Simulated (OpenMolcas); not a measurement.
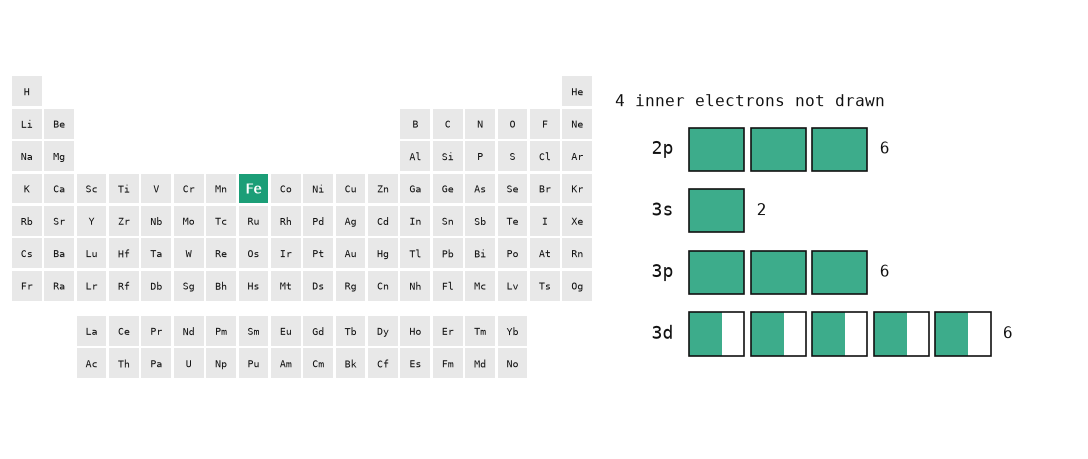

*Left, the place of iron in the periodic table; right, the outer shells of the leading configuration of the lowest level: a box for each of the 2l + 1 orbitals, shaded by the share of the shell that is filled, with the electron count at the right.*

**Run report: Fe²⁺, multiconfigurational calculation**

Fe²⁺, among 3 point charges of −0.75 e at 1.92 Å, trigonal planar (D3h), whose field is part of the energies. Computed at this level: state-averaged SS-CASPT2, IPEA shift 0.25, imaginary shift 0.1 hartree, closed shells 3s 3p correlated, active space 6 electrons in the shell 3d, basis ANO-RCC-VTZP, DKH2 scalar Hamiltonian, spin-orbit coupling by RASSI with atomic mean-field integrals (OpenMolcas).

**Results in brief**

| quantity | value |
| --- | --- |
| outcome | converged |
| energy of the lowest spin-free term | −1272.23438 hartree |
| energy of the lowest spin-orbit level | −1272.23532 hartree |
| CASPT2 correlation energy | −0.4531 hartree |
| largest spread among components of a term | 134.7 cm⁻¹ |
| lowest reference weight | 0.928 |
| hardware | 1 thread of Arm Neoverse V1, 24 GiB of memory available, shared host |
| wall time | 27 s |

**Notes**

The components of ⁵E, which symmetry makes degenerate, are split by 135 cm⁻¹ in CASPT2, and those of 1 more by over 50 cm⁻¹. This is an artefact; the levels of such states rest on averages and are uncertain by about as much. Caveats: point charges lack covalency, field too small at true ligand charges; small active space favours high spin, ground spin may be wrong.

**The input**
```
&GATEWAY
Coord
1

Fe 0.0 0.0 0.0
Basis=ANO-RCC-VTZP
Group=NoSym
NoMove
AngMom=0.0 0.0 0.0
AMFI
XField
3 Angstrom 0
1.920000 0.000000 0.000000 -0.750000
-0.960000 1.662769 0.000000 -0.750000
-0.960000 -1.662769 0.000000 -0.750000
&SEWARD
&RASSCF
FileOrb=start.orb
Symmetry=1
Spin=5
nActEl=6 0 0
Inactive=9
Ras2=5
CIRoot=5 5 1
SDav=5
CIMx=300
Iter=120 100
PrWF=0.3
OrbListing=Nothing
MaxOrb=0
>>> COPY $Project.JobIph JOB001
&RASSCF
FileOrb=start.orb
Symmetry=1
Spin=3
nActEl=6 0 0
Inactive=9
Ras2=5
CIRoot=45 45 1
SDav=45
CIMx=300
Iter=120 100
PrWF=0.3
OrbListing=Nothing
MaxOrb=0
>>> COPY $Project.JobIph JOB002
&RASSCF
FileOrb=start.orb
Symmetry=1
Spin=1
nActEl=6 0 0
Inactive=9
Ras2=5
CIRoot=50 50 1
SDav=50
CIMx=300
Iter=120 100
PrWF=0.3
OrbListing=Nothing
MaxOrb=0
>>> COPY $Project.JobIph JOB003
&RASSI
NrOfJobIphs=3 5 45 50
1 2 3 4 5
1 2 3 4 5 6 7 8 9 10 11 12 13 14 15 16 17 18 19 20 21 22 23 24 25 26 27
28 29 30 31 32 33 34 35 36 37 38 39 40 41 42 43 44 45
1 2 3 4 5 6 7 8 9 10 11 12 13 14 15 16 17 18 19 20 21 22 23 24 25 26 27
28 29 30 31 32 33 34 35 36 37 38 39 40 41 42 43 44 45 46 47 48 49 50
IphNames
JOB001
JOB002
JOB003
EJob
SpinOrbit
DIPRint=1.0
SOCoupling=1000.0
Subsets=2
Property=9
'ANGMOM' 1 'ANGMOM' 2 'ANGMOM' 3 'MLTPL  1' 1 'MLTPL  1' 2 'MLTPL  1' 3
'AMFI' 1 'AMFI' 2 'AMFI' 3
SOProperty=3
'ANGMOM' 1 'ANGMOM' 2 'ANGMOM' 3
>>> COPY JOB001 $Project.JobIph
&CASPT2
Multistate=5 1 2 3 4 5
NoMult
Frozen=5
IPEA=0.25
Imaginary=0.1
MaxIter=60
WThr=0.0 0.3 0.05
PrWF=0.5
NoMix
>>> COPY JOB002 $Project.JobIph
&CASPT2
Multistate=45 1 2 3 4 5 6 7 8 9 10 11 12 13 14 15 16 17 18 19 20 21 22
23 24 25 26 27 28 29 30 31 32 33 34 35 36 37 38 39 40 41 42 43 44 45
NoMult
Frozen=5
IPEA=0.25
Imaginary=0.1
MaxIter=60
WThr=0.0 0.3 0.05
PrWF=0.5
NoMix
>>> COPY JOB003 $Project.JobIph
&CASPT2
Multistate=50 1 2 3 4 5 6 7 8 9 10 11 12 13 14 15 16 17 18 19 20 21 22
23 24 25 26 27 28 29 30 31 32 33 34 35 36 37 38 39 40 41 42 43 44 45 46
47 48 49 50
NoMult
Frozen=5
IPEA=0.25
Imaginary=0.1
MaxIter=60
WThr=0.0 0.3 0.05
PrWF=0.5
NoMix
```

The file start.orb holds starting orbitals from an earlier step. A driver script formed the levels outside the program, from RASSI's spin-orbit matrix and the CASPT2 energies (for multi-state variants, the effective Hamiltonian), averaged over the components of each term or state. The log and the time are those of the CASPT2 step.

Command:
```bash
OMP_NUM_THREADS=1 MOLCAS_MEM=1689 MOLCAS_PROJECT=a pymolcas a.inp > a.log  # once for each step of the input, in one work folder
```

**The program's output (extracts)**
```
--- CASPT2 ---
Orbital specifications:
      -----------------------

      Symmetry species                           1
                                                 a
      Frozen orbitals                            5
      Inactive orbitals                          4
      Active orbitals                            5
      Secondary orbitals                        45
      Deleted orbitals                           0
      Number of basis functions                 59
Type of calculation                        SS-CASPT2
      Fock operator                              state-specific
      IPEA shift                                 0.25
      Real shift                                 0.00
      Imaginary shift                            0.10
      The input orbitals will be transformed to quasi-canonical
Reference energy:       -1271.7812435556
      E2 (Non-variational):      -0.4529934032
      Shift correction:          -0.0001382083
      E2 (Variational):          -0.4531316116
      Total energy:           -1272.2343751671
      Residual norm:              0.0000001027
      Reference weight:           0.94164
      Contributions to the CASPT2 correlation energy
      Active & Virtual Only:         -0.1361951064
      One Inactive Excited:          -0.2194889213
      Two Inactive Excited:          -0.0973093755
Reference energy:       -1271.7778314241
      E2 (Non-variational):      -0.4525355009
      Shift correction:          -0.0001439809
      E2 (Variational):          -0.4526794818
      Total energy:           -1272.2305109059
      Residual norm:              0.0000002511
      Reference weight:           0.94166
      Contributions to the CASPT2 correlation energy
      Active & Virtual Only:         -0.1358502121
      One Inactive Excited:          -0.2193774341
      Two Inactive Excited:          -0.0973078547
::    CASPT2 Root  1     Total energy:  -1272.23437517
::    CASPT2 Root  2     Total energy:  -1272.23051091
::    CASPT2 Root  3     Total energy:  -1272.23051082
::    CASPT2 Root  4     Total energy:  -1272.21256135
::    CASPT2 Root  5     Total energy:  -1272.21317514
--- CASPT2 ---
Orbital specifications:
      -----------------------

      Symmetry species                           1
                                                 a
      Frozen orbitals                            5
      Inactive orbitals                          4
      Active orbitals                            5
      Secondary orbitals                        45
      Deleted orbitals                           0
      Number of basis functions                 59
Type of calculation                        SS-CASPT2
      Fock operator                              state-specific
      IPEA shift                                 0.25
      Real shift                                 0.00
      Imaginary shift                            0.10
      The input orbitals will be transformed to quasi-canonical
Reference energy:       -1271.6759919261
      E2 (Non-variational):      -0.4630911717
      Shift correction:          -0.0001386048
      E2 (Variational):          -0.4632297764
      Total energy:           -1272.1392217025
      Residual norm:              0.0000009972
      Reference weight:           0.94001
      Contributions to the CASPT2 correlation energy
      Active & Virtual Only:         -0.1392510997
      One Inactive Excited:          -0.2313183506
      Two Inactive Excited:          -0.0925217214
Reference energy:       -1271.6759919261
      E2 (Non-variational):      -0.4630817925
      Shift correction:          -0.0001385376
      E2 (Variational):          -0.4632203301
      Total energy:           -1272.1392122562
      Residual norm:              0.0000009971
      Reference weight:           0.94001
      Contributions to the CASPT2 correlation energy
      Active & Virtual Only:         -0.1392420208
      One Inactive Excited:          -0.2313182594
      Two Inactive Excited:          -0.0925215123
::    CASPT2 Root  1     Total energy:  -1272.13922170
::    CASPT2 Root  2     Total energy:  -1272.13921226
::    CASPT2 Root  3     Total energy:  -1272.13699145
::    CASPT2 Root  4     Total energy:  -1272.13708788
::    CASPT2 Root  5     Total energy:  -1272.13724383
::    CASPT2 Root  6     Total energy:  -1272.13725589
::    CASPT2 Root  7     Total energy:  -1272.13583307
::    CASPT2 Root  8     Total energy:  -1272.13576334
::    CASPT2 Root  9     Total energy:  -1272.13297312
::    CASPT2 Root 10     Total energy:  -1272.13297334
::    CASPT2 Root 11     Total energy:  -1272.13196658
::    CASPT2 Root 12     Total energy:  -1272.13537757
::    CASPT2 Root 13     Total energy:  -1272.13537786
::    CASPT2 Root 14     Total energy:  -1272.13567574
::    CASPT2 Root 15     Total energy:  -1272.12995122
::    CASPT2 Root 16     Total energy:  -1272.12992742
::    CASPT2 Root 17     Total energy:  -1272.12642562
::    CASPT2 Root 18     Total energy:  -1272.12642675
::    CASPT2 Root 19     Total energy:  -1272.12695250
::    CASPT2 Root 20     Total energy:  -1272.12694149
::    CASPT2 Root 21     Total energy:  -1272.12526830
::    CASPT2 Root 22     Total energy:  -1272.11508540
::    CASPT2 Root 23     Total energy:  -1272.11130301
::    CASPT2 Root 24     Total energy:  -1272.11130282
::    CASPT2 Root 25     Total energy:  -1272.11042827
::    CASPT2 Root 26     Total energy:  -1272.11032243
::    CASPT2 Root 27     Total energy:  -1272.10814860
::    CASPT2 Root 28     Total energy:  -1272.10816305
::    CASPT2 Root 29     Total energy:  -1272.10749485
::    CASPT2 Root 30     Total energy:  -1272.10749527
--- CASPT2 ---
Orbital specifications:
      -----------------------

      Symmetry species                           1
                                                 a
      Frozen orbitals                            5
      Inactive orbitals                          4
      Active orbitals                            5
      Secondary orbitals                        45
      Deleted orbitals                           0
      Number of basis functions                 59
Type of calculation                        SS-CASPT2
      Fock operator                              state-specific
      IPEA shift                                 0.25
      Real shift                                 0.00
      Imaginary shift                            0.10
      The input orbitals will be transformed to quasi-canonical
Reference energy:       -1271.6291438964
      E2 (Non-variational):      -0.4676335372
      Shift correction:          -0.0001468253
      E2 (Variational):          -0.4677803625
      Total energy:           -1272.0969242589
      Residual norm:              0.0000003549
      Reference weight:           0.93883
      Contributions to the CASPT2 correlation energy
      Active & Virtual Only:         -0.1414076857
      One Inactive Excited:          -0.2363968095
      Two Inactive Excited:          -0.0898290420
Reference energy:       -1271.6291438629
      E2 (Non-variational):      -0.4677994860
      Shift correction:          -0.0001471911
      E2 (Variational):          -0.4679466771
      Total energy:           -1272.0970905400
      Residual norm:              0.0000003589
      Reference weight:           0.93878
      Contributions to the CASPT2 correlation energy
      Active & Virtual Only:         -0.1414270214
      One Inactive Excited:          -0.2365434232
      Two Inactive Excited:          -0.0898290414
::    CASPT2 Root  1     Total energy:  -1272.09692426
::    CASPT2 Root  2     Total energy:  -1272.09709054
::    CASPT2 Root  3     Total energy:  -1272.09386670
::    CASPT2 Root  4     Total energy:  -1272.09386731
::    CASPT2 Root  5     Total energy:  -1272.08695574
::    CASPT2 Root  6     Total energy:  -1272.08692876
::    CASPT2 Root  7     Total energy:  -1272.08728670
::    CASPT2 Root  8     Total energy:  -1272.08728470
::    CASPT2 Root  9     Total energy:  -1272.09148974
::    CASPT2 Root 10     Total energy:  -1272.08975396
::    CASPT2 Root 11     Total energy:  -1272.08975340
::    CASPT2 Root 12     Total energy:  -1272.08843615
::    CASPT2 Root 13     Total energy:  -1272.08845568
::    CASPT2 Root 14     Total energy:  -1272.08105564
::    CASPT2 Root 15     Total energy:  -1272.08188893
::    CASPT2 Root 16     Total energy:  -1272.08188943
::    CASPT2 Root 17     Total energy:  -1272.08313374
::    CASPT2 Root 18     Total energy:  -1272.08293568
::    CASPT2 Root 19     Total energy:  -1272.07918361
::    CASPT2 Root 20     Total energy:  -1272.07916277
::    CASPT2 Root 21     Total energy:  -1272.08079849
::    CASPT2 Root 22     Total energy:  -1272.08080905
::    CASPT2 Root 23     Total energy:  -1272.07185394
::    CASPT2 Root 24     Total energy:  -1272.06728643
::    CASPT2 Root 25     Total energy:  -1272.06728267
::    CASPT2 Root 26     Total energy:  -1272.05820664
::    CASPT2 Root 27     Total energy:  -1272.05820659
::    CASPT2 Root 28     Total energy:  -1272.04579851
::    CASPT2 Root 29     Total energy:  -1272.04198973
::    CASPT2 Root 30     Total energy:  -1272.04197850
```

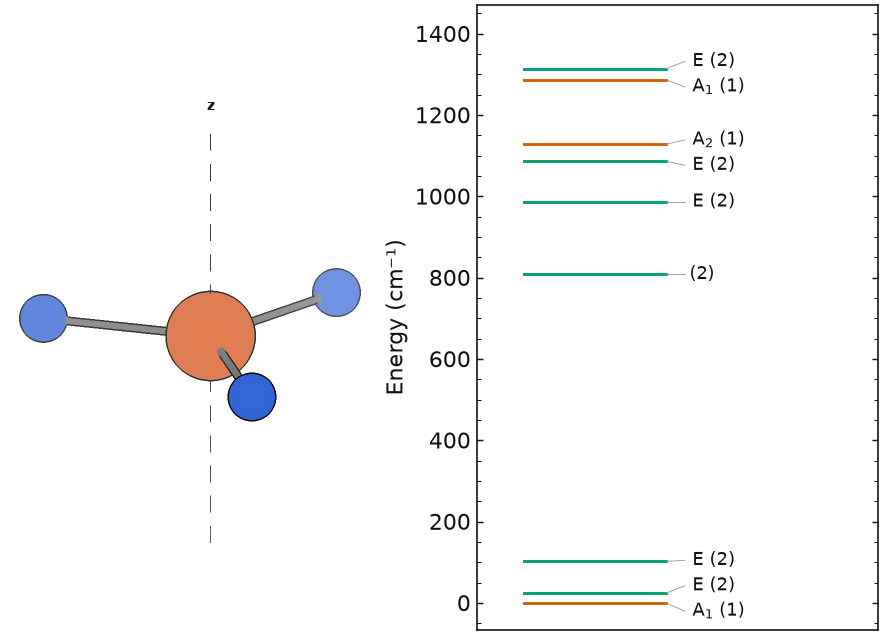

*Fe²⁺ (3d⁶) among 3 point charges of −0.75 e at 1.92 Å, arranged as: trigonal planar (D3h), with its levels. Labels give the representation in O, Td, D4 or D3 as the site allows (double group for half-integer spin) where it could be assigned and, in brackets, the degeneracy; spin-free states, where drawn, share the zero of the spin-orbit levels.*

The ground level is A₁, non-degenerate, 100 % from states of spin multiplicity 5. The next level lies at 24 cm⁻¹ (E).
